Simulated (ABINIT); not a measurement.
# Electron bands of HfO₂

HfO₂, cubic, space group Fm3̄m (No. 225), a = 5.115 Å. The plot shows bands calculated in ABINIT with the LDA functional (a plane-wave cutoff of 980 eV). Dots are the computed points. Zero is the top of the valence band.

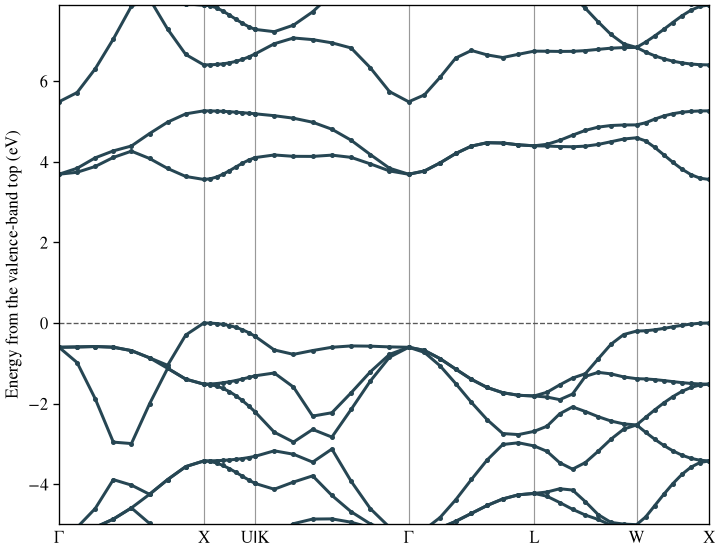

Both band edges lie at X on this path. The smallest gap on the path, 3.56 eV, is a vertical one to within 0.01 eV. LDA as a rule gives too small a gap, so the measured one is probably larger. The run leaves out spin–orbit coupling, which for Hf splits and shifts bands noticeably.

```
point  highest filled (eV)  lowest empty (eV)  difference (eV)
    Γ                −0.60               3.69             4.29
    X                 0.00               3.56             3.56
    U                −0.33               4.10             4.43
    K                −0.33               4.10             4.43
    L                −1.81               4.40             6.21
    W                −0.20               4.60             4.80
```

Measured cost of this study's runs, whether or not they are used above (ABINIT, LDA, HfO2, 3 atoms, cutoff 36 Ha), all on 1 thread of Arm Neoverse V2, shared host:

| run | k-mesh | wall time |
| --- | --- | --- |
| SCF | 8×8×8 | 37 s |
| bands | – | 28 s |

Each time is that of one step. Some steps read the files of earlier runs, which need not all be listed here.
